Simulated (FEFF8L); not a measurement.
# EXAFS of Mn₃Sn at the Mn K edge

Mn₃Sn in the hexagonal space group P6₃/mmc, with a = 5.670 Å and c = 4.530 Å. The EXAFS of the Mn atoms was computed with FEFF from the structure: scattering paths within 5.8 Å, amplitude factor 1. Left: the oscillations, weighted by k². Right: the size of their Fourier transform over k from 3 to 14.5 1/Å. Ticks at the foot mark the neighbours' distances.

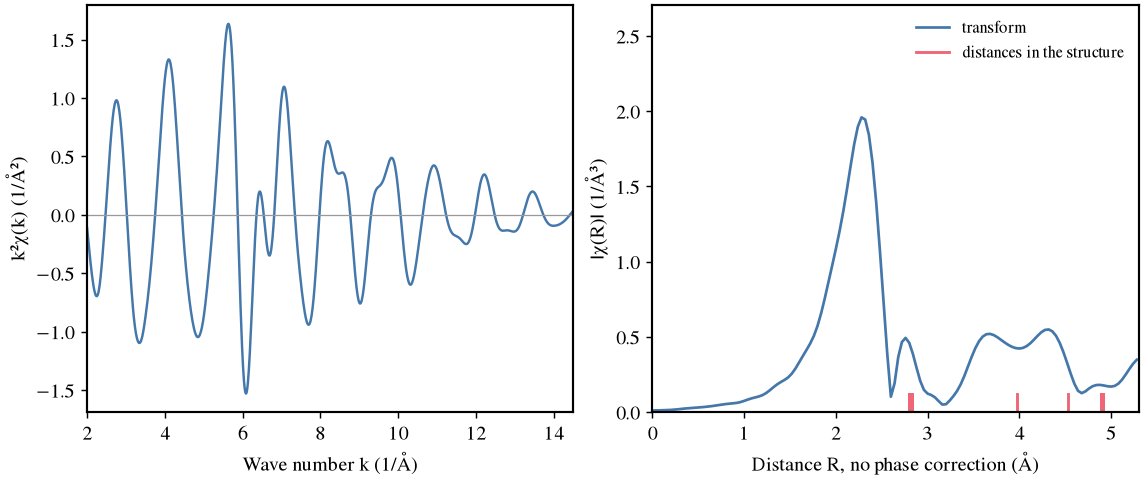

The nearest neighbours are four Sn at 2.79 to 2.84 Å, eight Mn at 2.80 to 2.83 Å, six Mn at 3.98 Å and two Mn at 4.53 Å. The transform's peaks needn't stand at these distances: no phase correction is made, shells interfere, scattering over several neighbours adds peaks of its own, and a heavy neighbour alone can give two peaks. Thermal motion is put in for 300 K by a Debye model, whose Debye temperature of 320 K is assumed. One Debye temperature serves for all pairs, so stiff bonds are damped too much and soft ones too little.

Measured cost: 0.55 s on 1 thread of Arm Neoverse V2, shared host (FEFF8L, EXAFS paths, Mn3Sn, core hole full).
